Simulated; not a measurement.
**Si: a test of stability by relaxation**

This session takes Si and sets out to disturb the structure and relax it again.

Method: DFT LDA, scalar-relativistic, plane waves, PAW.

2 further runs of the same task are left out: 2 set aside as unsound or not needed.

**1. The system as given**

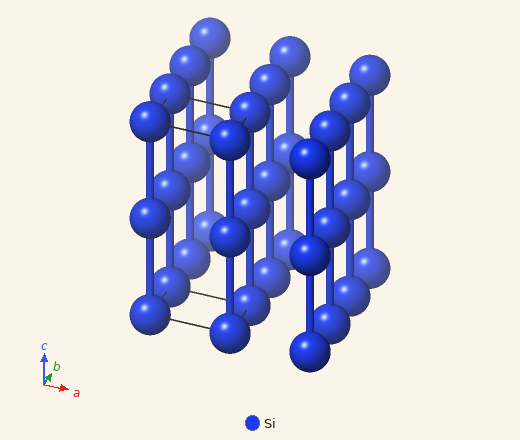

Start, viewed slightly off an axis; silicon blue. 2×3×1 cells are drawn. Atoms on the faces are drawn again on the opposite ones.

As a file:

```cif
data_structure
_symmetry_space_group_name_H-M 'P6/mmm'
_symmetry_Int_Tables_number 191
_cell_length_a 2.6085
_cell_length_b 2.6085
_cell_length_c 2.4708
_cell_angle_alpha 90.000
_cell_angle_beta 90.000
_cell_angle_gamma 120.000
_cell_volume 14.56
loop_
_atom_site_label
_atom_site_type_symbol
_atom_site_symmetry_multiplicity
_atom_site_Wyckoff_symbol
_atom_site_fract_x
_atom_site_fract_y
_atom_site_fract_z
_atom_site_occupancy
Si1 Si 1 a 0.00000 0.00000 0.00000 1
```

It goes back to an entry of the Materials Project, which need not be the stable form.

It is built from the cell relaxed beforehand with the same method (14.56 Å³/atom).

**2. The undisturbed cell**

input.yaml reads:

```yaml
crystal:
  lattice:
    - [2.6084913958, 0.0, 0.0]
    - [-1.3042456979, 2.2590198143, 0.0]
    - [0.0, 0.0, 4.9415225221]
  atoms:
    - { symbol: Si, position: [0.0, 0.0, 0.0] }
    - { symbol: Si, position: [0.0, 0.0, 0.5] }
basis:
  ecutwfc: 420
kpoints:
  mp_grid: { grid: [12, 12, 8] }
hamiltonian:
  xc: lda
scf:
  occupations: { method: gaussian, width: 0.15 }
output:
  forces: true
  stress: true
  eigenvalues: true
```

Launch:

```bash
dft run input.yaml --threads 1 --pin off --max-ram 2560MiB --backend cpu --events-out ev --progress --plain --runs-dir out
```

What it wrote (excerpt; [...] marks lines left out):

```text
Warning: RAYON_NUM_THREADS=1 ignored (pool sized by the plan → 1); use --threads N
[...]
Pseudopotentials: kind: paw
Pseudopotential: Si, paw, valence charge 4, recommended cutoff 420 eV (normal), Si.paw
Functional definition: SPW92
[...]
Crystal: 2 atoms, lattice volume = 29.119 Å³
Basis set: ecut = 420 eV, 587 PW (Γ)
Bands: 8, of which v1, the nominal top of the filled ones, is band 4 counted from 1 (3 counted from 0)
Symmetry: 48 space group operations
Space group: P6/mmm (ITA 191), of the structure as read, at distance tolerance 3.1e-5 Å
k-points: 95 of 1152
[...]
SCF iter   1: F=—  HF=-1216.856878 eV  |F-HF|=—  |Δ(HF+E_count)|=         —  Δρ=5.17e-3  dr2=7.14e-3  ethr=1.77e-3  ⟨swp⟩=5.0  Hψ=5886  notcnv=0
[...]
SCF iter   6: F=-1216.853354 eV  HF=-1216.853354 eV  |F-HF|=6.82e-13  |Δ(HF+E_count)|=  3.52e-10  Δρ=2.44e-7  dr2=6.23e-12  ethr=1.11e-11  ⟨swp⟩=2.0  Hψ=2630  notcnv=0
[...]
SCF converged after 6 iterations
Free energy (F): -1216.853354 eV
[...]
E sigma→0 (E₀):  -1216.848020 eV
Entropy (-TS):   -0.010668 eV (-5.334 meV/atom)
Fermi energy:    10.164980 eV
[...]
--- Forces (eV/Å), atoms counted from 1 ---
  atom   1  Si     0.00000000     0.00000000    -0.00000000
  atom   2  Si    -0.00000000    -0.00000000     0.00000000
[...]
--- Stress (GPa, compression-positive) ---
       -0.302644       0.000000       0.000000
       -0.000000      -0.302644       0.000000
        0.000000       0.000000       0.693739
  P = ⅓ Tr σ = 0.0295 GPa (0.295 kbar)
--- Band table (eV; the first three rows and the last of 95) ---
  k-point 0: bands = ["-4.0254", "0.8040", "2.9075", "17.6160", "17.9219", "20.5617", "20.5617", "22.4744"]
[...]
```

Wall time 1.2 s (1 thread of Arm Neoverse V2, shared host); peak memory 0.28 GiB.

The cell is repeated 2 times, 2 atoms in all. The reference gives a free energy of -1216.8534 eV, pressure 0.03 GPa, largest force 0.000 eV/Å and gap on the mesh none (metal).

**3. The disturbance**

All atoms moved at random, sigma 0.05 Å a component. Displacements in the unstrained cell, with the mean shift removed:

| atom | ux (Å) | uy (Å) | uz (Å) |
| --- | --- | --- | --- |
| Si1 | 0.032 | 0.002 | 0.004 |
| Si2 | -0.032 | -0.002 | -0.004 |

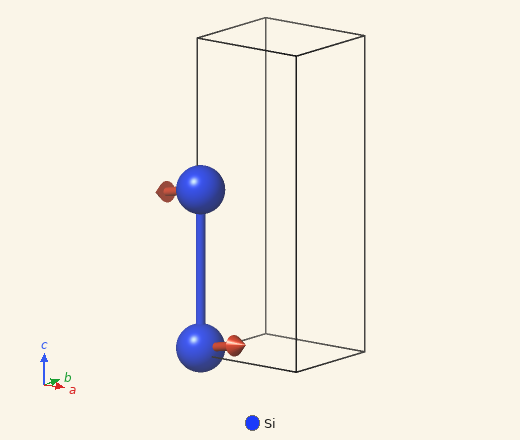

The displacements as arrows, enlarged. Each atom of the cell is drawn once.

**4. Single point of the disturbed structure**

input.yaml, as its differences from that of step 2:

```diff
@@ -6,4 +6,4 @@
   atoms:
-    - { symbol: Si, position: [0.0, 0.0, 0.0] }
-    - { symbol: Si, position: [0.0, 0.0, 0.5] }
+    - { symbol: Si, position: [0.0126974533, 0.0010071463, 0.000910194] }
+    - { symbol: Si, position: [-0.0126974533, -0.0010071463, 0.499089806] }
 basis:
```

Launch:

```bash
dft run input.yaml --threads 1 --pin off --max-ram 2560MiB --backend cpu --events-out ev --progress --plain --runs-dir out
```

What it wrote (excerpt; [...] marks lines left out):

```text
Warning: RAYON_NUM_THREADS=1 ignored (pool sized by the plan → 1); use --threads N
[...]
Pseudopotentials: kind: paw
Pseudopotential: Si, paw, valence charge 4, recommended cutoff 420 eV (normal), Si.paw
Functional definition: SPW92
[...]
Crystal: 2 atoms, lattice volume = 29.119 Å³
Basis set: ecut = 420 eV, 587 PW (Γ)
Bands: 8, of which v1, the nominal top of the filled ones, is band 4 counted from 1 (3 counted from 0)
Symmetry: 2 space group operations
Space group: P-1 (ITA 2), of the structure as read, at distance tolerance 3.1e-5 Å
k-points: 580 of 1152
[...]
SCF iter   1: F=—  HF=-1216.854900 eV  |F-HF|=—  |Δ(HF+E_count)|=         —  Δρ=5.17e-3  dr2=7.15e-3  ethr=1.77e-3  ⟨swp⟩=5.0  Hψ=36246  notcnv=0
[...]
SCF iter   6: F=-1216.851380 eV  HF=-1216.851380 eV  |F-HF|=1.42e-9  |Δ(HF+E_count)|=   4.13e-8  Δρ=2.91e-6  dr2=3.38e-9  ethr=1.25e-9  ⟨swp⟩=5.1  Hψ=18319  notcnv=0
[...]
SCF converged after 6 iterations
Free energy (F): -1216.851380 eV
[...]
E sigma→0 (E₀):  -1216.846057 eV
Entropy (-TS):   -0.010646 eV (-5.323 meV/atom)
Fermi energy:    10.166845 eV
[...]
--- Forces (eV/Å), atoms counted from 1 ---
  atom   1  Si    -0.05239914    -0.00374826    -0.06625512
  atom   2  Si     0.05239914     0.00374826     0.06625512
[...]
--- Stress (GPa, compression-positive) ---
       -0.295422      -0.000802      -0.013422
       -0.000802      -0.284285      -0.000960
       -0.013422      -0.000960       0.641833
  P = ⅓ Tr σ = 0.0207 GPa (0.207 kbar)
--- Band table (eV; the first three rows and the last of 580) ---
  k-point 0: bands = ["-4.0253", "0.8042", "2.9086", "17.6202", "17.9197", "20.5646", "20.5691", "22.4685"]
[...]
```

It took 7.3 s on 1 thread of Arm Neoverse V2, shared host; peak memory 0.4 GiB.

**5. Relaxation of the disturbed structure**

input.yaml, as its differences from that of step 4:

```diff
@@ -20 +20,6 @@
   eigenvalues: true
+relax:
+  adjacent_minimum: "off"
+  f_tol: 0.01
+  max_steps: 80
+  cell: { stress_tol: 0.1 }
```

Launch:

```bash
dft run input.yaml --threads 1 --pin off --max-ram 2560MiB --backend cpu --events-out ev --progress --plain --runs-dir out
```

What it wrote:

```text
Warning: RAYON_NUM_THREADS=1 ignored (pool sized by the plan → 1); use --threads N
Engine: dft, aarch64-unknown-linux-gnu
Pseudopotentials: kind: paw
Pseudopotential: Si, paw, valence charge 4, recommended cutoff 420 eV (normal), Si.paw
Functional definition: SPW92
  exchange = slater_x
  correlation = pw_c
Crystal: 2 atoms, lattice volume = 29.119 Å³
Basis set: ecut = 420 eV, 587 PW (Γ)
Bands: 8, of which v1, the nominal top of the filled ones, is band 4 counted from 1 (3 counted from 0)
Symmetry: 2 space group operations
Space group: P-1 (ITA 2), of the structure as read, at distance tolerance 3.1e-5 Å
k-points: 580 of 1152
Non-local potential: Si, projectors of the file, l = 0: 2, l = 1: 2, l = 2: 2
PAW form: soft (Blöchl's): semilocal exchange-correlation on the pseudo side does not see the compensation charge
PAW frozen core: Si, regenerated for the run's functional, and the local potential with it (the file was generated under x = pbe(κ = 0.804, μ = 0.2195149727645171), c = pbe(β = 0.06672455060314922))
PAW one-centre angular grid: Si, 110 points (default); XC on 64 Gauss nodes
Initial density: superposition of atomic densities (neutral atoms: chi_scale 0, normalization atom), corrected by the library's trained network
Initial wavefunctions: pseudopotential atomic-orbital guess
Functional: x = slater, c = lda
SCF iter   1: F=—  HF=-1216.854900 eV  |F-HF|=—  |Δ(HF+E_count)|=         —  Δρ=5.17e-3  dr2=7.15e-3  ethr=1.77e-3  ⟨swp⟩=5.0  Hψ=36246  notcnv=0
preconditioner: auto → none  [metal: Δε(μ)=0.001 eV  Ē_g=10.308 eV  σ=0.150 eV  W_gap=0.00  n_scr=2 (ndim 8)  ℏωp=19.5 eV  f_vac=0.000  D(μ)=0.94/eV (n_scr^D=2)  sad-step TF]
SCF iter   2: F=—  HF=-1216.852630 eV  |F-HF|=—  |Δ(HF+E_count)|=   2.27e-3  Δρ=3.04e-3  dr2=2.61e-3  ethr=8.94e-5  ⟨swp⟩=1.0  Hψ=9280  notcnv=0
SCF iter   3: F=—  HF=-1216.851383 eV  |F-HF|=—  |Δ(HF+E_count)|=   1.25e-3  Δρ=1.32e-4  dr2=4.77e-6  ethr=3.26e-5  ⟨swp⟩=2.1  Hψ=6844  notcnv=0
SCF iter   4: F=—  HF=-1216.851381 eV  |F-HF|=—  |Δ(HF+E_count)|=   2.04e-6  Δρ=4.61e-5  dr2=2.58e-6  ethr=5.96e-8  ⟨swp⟩=2.0  Hψ=6852  notcnv=0
SCF iter   5: F=—  HF=-1216.851380 eV  |F-HF|=—  |Δ(HF+E_count)|=   6.95e-7  Δρ=1.52e-5  dr2=1.71e-7  ethr=3.23e-8  ⟨swp⟩=2.0  Hψ=5788  notcnv=0
SCF iter   6: F=-1216.851380 eV  HF=-1216.851380 eV  |F-HF|=1.42e-9  |Δ(HF+E_count)|=   4.13e-8  Δρ=2.91e-6  dr2=3.38e-9  ethr=1.25e-9  ⟨swp⟩=5.1  Hψ=18316  notcnv=0
SCF 1 converged in 6 iterations: F = -1216.851380 eV  dr2 = 3.38e-9
relax step   1: F+E_penalty+E_count = -1216.85138012 eV  Δ(F+E_penalty+E_count) = +0.000e0 eV  max|allowed force component| = 6.626e-2 eV/Å  Δτ_max = 0.0000 Å  P = +0.021 GPa  Ω = 29.119 Å³  (6 SCF iters, dr2 threshold 1.00e-7 eV, accepted)
Crystal: 2 atoms, lattice volume = 29.127 Å³
Initial density: handed on by an earlier stage of this run
Initial wavefunctions: those handed on with the density
iter 1 solved again at ethr=3.63e-6 eV; its pass at ethr=3.10e-3 eV (dr2=2.91e-4 eV) is discarded
SCF iter   1: F=—  HF=-1216.853317 eV  |F-HF|=—  |Δ(HF+E_count)|=         —  Δρ=9.44e-4  dr2=2.76e-4  ethr=3.63e-6  ⟨swp⟩=2.3  Hψ=41363  notcnv=0
preconditioner: auto → none  [metal: Δε(μ)=0.061 eV  Ē_g=10.310 eV  σ=0.150 eV  W_gap=0.22  n_scr=2 (ndim 8)  ℏωp=19.5 eV  f_vac=0.000  D(μ)=0.92/eV (n_scr^D=2)]
SCF iter   2: F=—  HF=-1216.853252 eV  |F-HF|=—  |Δ(HF+E_count)|=   6.54e-5  Δρ=3.80e-4  dr2=5.77e-5  ethr=3.44e-6  ⟨swp⟩=2.0  Hψ=5885  notcnv=0
SCF iter   3: F=—  HF=-1216.853241 eV  |F-HF|=—  |Δ(HF+E_count)|=   1.06e-5  Δρ=1.78e-4  dr2=1.89e-5  ethr=7.21e-7  ⟨swp⟩=2.0  Hψ=5964  notcnv=0
SCF iter   4: F=-1216.853237 eV  HF=-1216.853237 eV  |F-HF|=1.19e-8  |Δ(HF+E_count)|=   4.67e-6  Δρ=3.06e-5  dr2=9.70e-8  ethr=2.50e-9  ⟨swp⟩=4.7  Hψ=26558  notcnv=0
SCF 2 converged in 4 iterations: F = -1216.853237 eV  dr2 = 9.70e-8
relax step   2: F+E_penalty+E_count = -1216.85323681 eV  Δ(F+E_penalty+E_count) = -1.857e-3 eV  max|allowed force component| = 3.076e-2 eV/Å  Δτ_max = 0.0201 Å  P = -0.032 GPa  Ω = 29.127 Å³  energy of the carried Pulay correction = -2.235e-6 eV  (4 SCF iters, dr2 threshold 2.00e-7 eV, accepted)
Crystal: 2 atoms, lattice volume = 29.090 Å³
iter 1 solved again at ethr=1.74e-6 eV; its pass at ethr=3.10e-3 eV (dr2=1.39e-4 eV) is discarded
SCF iter   1: F=—  HF=-1216.853614 eV  |F-HF|=—  |Δ(HF+E_count)|=         —  Δρ=6.19e-4  dr2=1.37e-4  ethr=1.74e-6  ⟨swp⟩=2.4  Hψ=40063  notcnv=0
preconditioner: auto → none  [metal: Δε(μ)=0.084 eV  Ē_g=10.322 eV  σ=0.150 eV  W_gap=0.30  n_scr=2 (ndim 8)  ℏωp=19.5 eV  f_vac=0.000  D(μ)=0.90/eV (n_scr^D=2)]
SCF iter   2: F=—  HF=-1216.853584 eV  |F-HF|=—  |Δ(HF+E_count)|=   3.05e-5  Δρ=2.56e-4  dr2=3.41e-5  ethr=1.72e-6  ⟨swp⟩=2.0  Hψ=5891  notcnv=0
SCF iter   3: F=—  HF=-1216.853577 eV  |F-HF|=—  |Δ(HF+E_count)|=   6.93e-6  Δρ=1.33e-4  dr2=6.19e-6  ethr=4.27e-7  ⟨swp⟩=2.0  Hψ=5952  notcnv=0
SCF iter   4: F=—  HF=-1216.853575 eV  |F-HF|=—  |Δ(HF+E_count)|=   1.21e-6  Δρ=5.42e-5  dr2=9.42e-7  ethr=7.74e-8  ⟨swp⟩=1.1  Hψ=4699  notcnv=0
SCF iter   5: F=-1216.853575 eV  HF=-1216.853575 eV  |F-HF|=1.44e-8  |Δ(HF+E_count)|=   1.81e-7  Δρ=9.85e-6  dr2=2.86e-8  ethr=1.62e-9  ⟨swp⟩=3.2  Hψ=18831  notcnv=0
SCF 3 converged in 5 iterations: F = -1216.853575 eV  dr2 = 2.86e-8
relax step   3: F+E_penalty+E_count = -1216.85357528 eV  Δ(F+E_penalty+E_count) = -3.385e-4 eV  max|allowed force component| = 9.137e-4 eV/Å  Δτ_max = 0.0117 Å  P = +0.098 GPa  Ω = 29.090 Å³  energy of the carried Pulay correction = +7.694e-6 eV  (5 SCF iters, dr2 threshold 1.30e-7 eV, accepted)
Crystal: 2 atoms, lattice volume = 29.120 Å³
iter 1 solved again at ethr=7.70e-9 eV; its pass at ethr=3.10e-3 eV (dr2=6.16e-7 eV) is discarded
SCF iter   1: F=—  HF=-1216.853577 eV  |F-HF|=—  |Δ(HF+E_count)|=         —  Δρ=4.86e-5  dr2=6.26e-7  ethr=7.70e-9  ⟨swp⟩=2.5  Hψ=38464  notcnv=0
preconditioner: auto → none  [metal: Δε(μ)=0.086 eV  Ē_g=10.314 eV  σ=0.150 eV  W_gap=0.30  n_scr=2 (ndim 8)  ℏωp=19.5 eV  f_vac=0.000  D(μ)=0.90/eV (n_scr^D=2)]
SCF iter   2: F=—  HF=-1216.853577 eV  |F-HF|=—  |Δ(HF+E_count)|=   2.15e-7  Δρ=2.06e-5  dr2=9.62e-8  ethr=7.70e-9  ⟨swp⟩=1.1  Hψ=4895  notcnv=0
SCF iter   3: F=-1216.853577 eV  HF=-1216.853577 eV  |F-HF|=1.95e-8  |Δ(HF+E_count)|=   3.11e-8  Δρ=4.67e-6  dr2=2.28e-8  ethr=4.83e-10  ⟨swp⟩=4.1  Hψ=14343  notcnv=0
SCF 4 converged in 3 iterations: F = -1216.853577 eV  dr2 = 2.28e-8
relax step   4: F+E_penalty+E_count = -1216.85357655 eV  Δ(F+E_penalty+E_count) = -1.264e-6 eV  max|allowed force component| = 3.507e-4 eV/Å  Δτ_max = 0.0005 Å  P = -0.020 GPa  Ω = 29.120 Å³  energy of the carried Pulay correction = -3.038e-7 eV  (3 SCF iters, dr2 threshold 3.87e-8 eV, accepted)
Initial wavefunctions: pseudopotential atomic-orbital guess (no wavefunctions were taken with the density)
iter 1 solved again at ethr=4.83e-9 eV; its pass at ethr=3.10e-3 eV (dr2=3.86e-7 eV) is discarded
SCF iter   1: F=—  HF=-1216.853575 eV  |F-HF|=—  |Δ(HF+E_count)|=         —  Δρ=5.38e-6  dr2=2.30e-8  ethr=4.83e-9  ⟨swp⟩=3.3  Hψ=51518  notcnv=0
SCF iter   2: F=—  HF=-1216.853575 eV  |F-HF|=—  |Δ(HF+E_count)|=   1.70e-9  Δρ=3.08e-6  dr2=8.97e-9  ethr=2.87e-10  ⟨swp⟩=2.0  Hψ=5983  notcnv=0
SCF iter   3: F=—  HF=-1216.853575 eV  |F-HF|=—  |Δ(HF+E_count)|=   2.29e-9  Δρ=1.49e-6  dr2=1.91e-10  ethr=1.12e-10  ⟨swp⟩=1.9  Hψ=5813  notcnv=0
SCF iter   4: F=-1216.853575 eV  HF=-1216.853575 eV  |F-HF|=2.27e-13  |Δ(HF+E_count)|=  1.34e-10  Δρ=6.70e-8  dr2=8.88e-13  ethr=1.00e-12  ⟨swp⟩=4.1  Hψ=14731  notcnv=0
SCF 5 converged in 4 iterations: F = -1216.853575 eV  dr2 = 8.88e-13
relax step   5: F+E_penalty+E_count = -1216.85357527 eV  Δ(F+E_penalty+E_count) = +1.281e-6 eV  max|allowed force component| = 2.108e-4 eV/Å  Δτ_max = 0.0000 Å  P = -0.021 GPa  Ω = 29.120 Å³  stress off target by 3.11e-2 GPa  SCF on the basis re-selected at this cell (its energy is not comparable with the rows above)  (4 SCF iters)
basis re-selected at this cell: Δ(F+E_penalty+E_count) = +1.281e-6 eV, ΔP = -0.001 GPa vs the last step (what re-selecting the basis moved, of the pressure what is left beyond the Pulay correction that the steps carried, after the strain that the cell walked since its last selection, with what the two solves' SCF thresholds leave and, on support functions, any second-order correction that the steps lacked; it is no measure of the basis error at this ecutwfc). This SCF's stress stands 3.11e-2 GPa from its target on what of the cell is left free (relax.cell.stress_tol is 1.00e-1 GPa) and its largest allowed force component is 2.11e-4 eV/Å (relax.f_tol is 1.00e-2 eV/Å): within both
SCF converged after 4 iterations
Free energy (F): -1216.853575 eV
Harris-Foulkes:  -1216.853575 eV  (|F-HF|=2.27e-13)
Internal energy: -1216.843433 eV  (E = F + TS)
E sigma→0 (E₀):  -1216.848504 eV
Entropy (-TS):   -0.010142 eV (-5.071 meV/atom)
Fermi energy:    10.160670 eV
--- Per-component energies (eV) ---
  E_band       = 36.214093
  E_kinetic    = 83.920721
  E_local      = -3.097515  (includes V_loc(G=0)·N_el)
  E_nonlocal   = 53.241176
  E_hartree    = 2.158883
  E_xc         = -111.755562
  E_vxc        = -97.017591  (∫ρ·V_xc dr)
  E_paw        = -971.615461  (= ΣΔE_a)
  E_vpaw       = -5.150477  (= ΣTr[D̂ρ^β])
  E_aug_tail   = 0.000012  (compensation charges beyond the density's cutoff)
  E_ewald      = -269.864348
  E_core_change = 0.168661  (= ΣΔE_core)
  E_smearing   = -0.010142  (= −TS)
  E_closure    = 0.000000  (closes the sum)
  Σ components = -1216.853575   (vs F -1216.853575, Δ=0.00e0)
--- Forces (eV/Å), atoms counted from 1 ---
  atom   1  Si     0.00005623     0.00000402     0.00021082
  atom   2  Si    -0.00005623    -0.00000402    -0.00021082
  max |Σ_I F_I| component: 0.00e0 eV/Å
--- Stress (GPa, compression-positive) ---
       -0.016261      -0.000079      -0.000348
       -0.000079      -0.015161      -0.000025
       -0.000348      -0.000025      -0.031134
  P = ⅓ Tr σ = -0.0209 GPa (-0.209 kbar)
--- Band table (eV; the first three rows and the last of 580) ---
  k-point 0: bands = ["-4.0275", "0.7555", "2.9026", "17.5763", "17.8083", "20.6307", "20.6310", "22.5113"]
  k-point 1: bands = ["-3.9372", "0.1310", "3.6914", "15.3730", "19.9918", "20.7002", "20.7005", "22.5824"]
  k-point 2: bands = ["-3.6669", "-0.8744", "5.1883", "13.1040", "20.9087", "20.9090", "22.1745", "22.7925"]
  k-point 579: bands = ["3.9938", "3.9940", "4.6154", "4.6156", "14.1782", "14.1785", "16.5788", "16.5790"]
--- Relaxed structure (4 steps of the walk, 4 accepted, 1 SCFs on fresh bases) ---
  F+E_penalty+E_count = -1216.85357527 eV   max|allowed force component| = 2.108e-4 eV/Å   (the final SCF, on the basis selected at the relaxed cell)
  cell:  # Å, volume = 29.1197 Å³
    - [2.605354188800519, 2.6303722881946246e-6, 1.0975140622722184e-5]
    - [-1.3026748164310364, 2.256268924590888, -4.8087906829770325e-6]
    - [2.079129134093358e-5, 1.4848054009839934e-6, 4.953697067568053]
  atoms:
    - { symbol: Si, position: [-1.3373989740937836e-5, -1.0598830051966176e-6, -2.8851628943840577e-6] }
    - { symbol: Si, position: [1.3373989740937836e-5, 1.0598830051966176e-6, 0.5000028851628944] }
```

It took 43 s on 1 thread of Arm Neoverse V2, shared host; peak memory 0.44 GiB.

Relaxation path:

```
step  energy from step 1 (eV/cell)  largest force component (eV/Å)  pressure (GPa)  volume (Å³)
   1                        0.0000                          0.0663            0.02        29.12
   2                       -0.0019                          0.0308           -0.03        29.13
   3                       -0.0022                          0.0009            0.10        29.09
   4                       -0.0022                          0.0004           -0.02        29.12
   5                       -0.0022                          0.0002           -0.02        29.12
```

Step 1 is the start. Step 5 repeats the geometry before it on a plane-wave basis chosen anew for that cell, so its energy need not be comparable with the rows above.

Lengths and angles in the start's conventional setting:

|  | before | after | change |
| --- | --- | --- | --- |
| a (Å) | 2.608 | 2.605 | -0.1 % |
| b (Å) | 4.518 | 4.513 | -0.1 % |
| c (Å) | 4.942 | 4.954 | +0.2 % |
| volume (Å³/atom) | 14.56 | 14.56 | 0.0 % |
| shortest distance (Å) | 2.463 | 2.477 | +0.6 % |
| space group (0.01 Å) | C2/m | P6/mmm | changed |

**6. Zero of the scan**

input.yaml reads:

```yaml
crystal:
  lattice:
    - [2.6084913958, 0.0, 0.0]
    - [-1.3042456979, 2.2590198143, 0.0]
    - [0.0, 0.0, 2.4707612611]
  atoms:
    - { symbol: Si, position: [0.0, 0.0, 0.0] }
basis:
  ecutwfc: 420
kpoints:
  mp_grid: { grid: [12, 12, 14] }
hamiltonian:
  xc: lda
scf:
  occupations: { method: gaussian, width: 0.15 }
output:
  forces: true
  stress: true
  eigenvalues: true
  write_density: true
  write_potential: true
  elf: true
  volumetric_format: npy
```

Launch:

```bash
dft run input.yaml --threads 1 --pin off --max-ram 2560MiB --backend cpu --events-out ev --progress --plain --runs-dir out
```

What it wrote (excerpt; [...] marks lines left out):

```text
Warning: RAYON_NUM_THREADS=1 ignored (pool sized by the plan → 1); use --threads N
[...]
Pseudopotentials: kind: paw
Pseudopotential: Si, paw, valence charge 4, recommended cutoff 420 eV (normal), Si.paw
Functional definition: SPW92
[...]
Crystal: 1 atoms, lattice volume = 14.559 Å³
Basis set: ecut = 420 eV, 279 PW (Γ)
Bands: 6, of which v1, the nominal top of the filled ones, is band 2 counted from 1 (1 counted from 0)
Symmetry: 24 space group operations
Space group: P6/mmm (ITA 191), of the structure as read, at distance tolerance 2.4e-5 Å
k-points: 152 of 2016
[...]
SCF iter   1: F=—  HF=-608.429663 eV  |F-HF|=—  |Δ(HF+E_count)|=         —  Δρ=5.25e-3  dr2=3.72e-3  ethr=1.77e-3  ⟨swp⟩=5.0  Hψ=8541  notcnv=0
[...]
SCF iter   6: F=-608.427931 eV  HF=-608.427931 eV  |F-HF|=5.68e-13  |Δ(HF+E_count)|=   1.32e-9  Δρ=1.13e-7  dr2=1.69e-12  ethr=7.60e-11  ⟨swp⟩=4.5  Hψ=3767  notcnv=0
[...]
SCF converged after 6 iterations
Free energy (F): -608.427931 eV
[...]
E sigma→0 (E₀):  -608.425698 eV
Entropy (-TS):   -0.004465 eV (-4.465 meV/atom)
Fermi energy:    10.178176 eV
[...]
--- Forces (eV/Å), atoms counted from 1 ---
  atom   1  Si    -0.00000000     0.00000000     0.00000000
[...]
--- Stress (GPa, compression-positive) ---
        0.870273       0.000000       0.000000
        0.000000       0.870273       0.000000
        0.000000       0.000000      -1.294399
  P = ⅓ Tr σ = 0.1487 GPa (1.487 kbar)
--- Band table (eV; the first three rows and the last of 152) ---
  k-point 0: bands = ["-4.0249", "17.6143", "17.9212", "20.5624", "20.5624", "22.4770"]
[...]
```

It took 1.4 s on 1 thread of Arm Neoverse V2, shared host; peak memory 0.26 GiB.

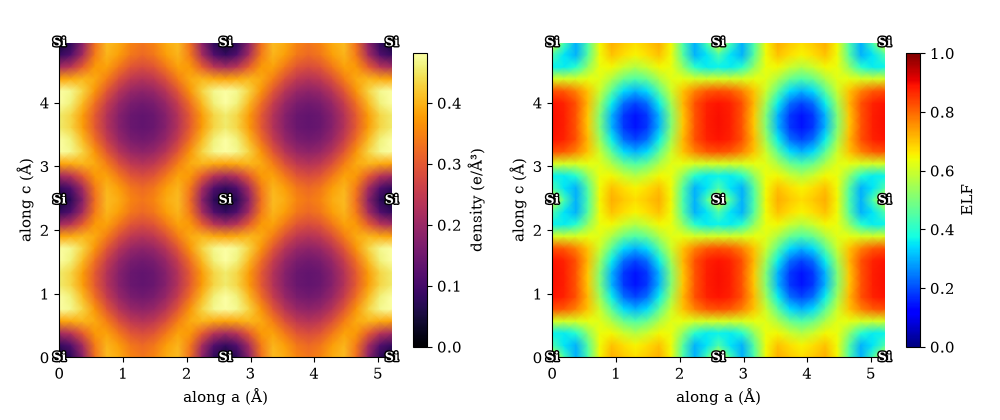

Density (left) and ELF (right) in a lattice plane of the grid's cell (edges 2.61 and 2.47 Å, at 0.000 of the third edge), which holds Si. Only atoms in the plane are labelled. Both are smooth fields of the valence electrons: close to the nuclei they are not physical.

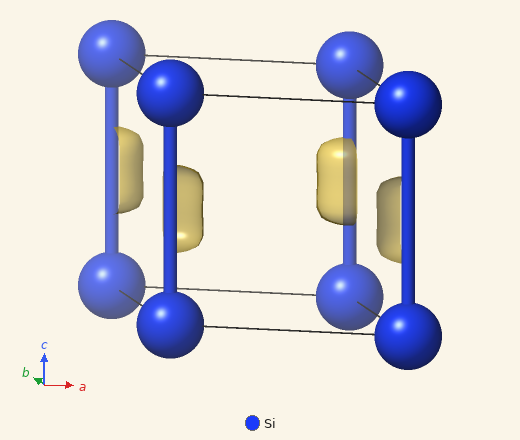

Surface of ELF = 0.83, drawn in one cell.

Maxima of ELF outside the ion cores: 0.89 on the Si–Si line, 1.1 Å from Si.

Reference values: F = -608.4279 eV; pressure 0.15 GPa; largest force 0.000 eV/Å; gap on the mesh none (metal).

(Part 1 of 2 ends here.)
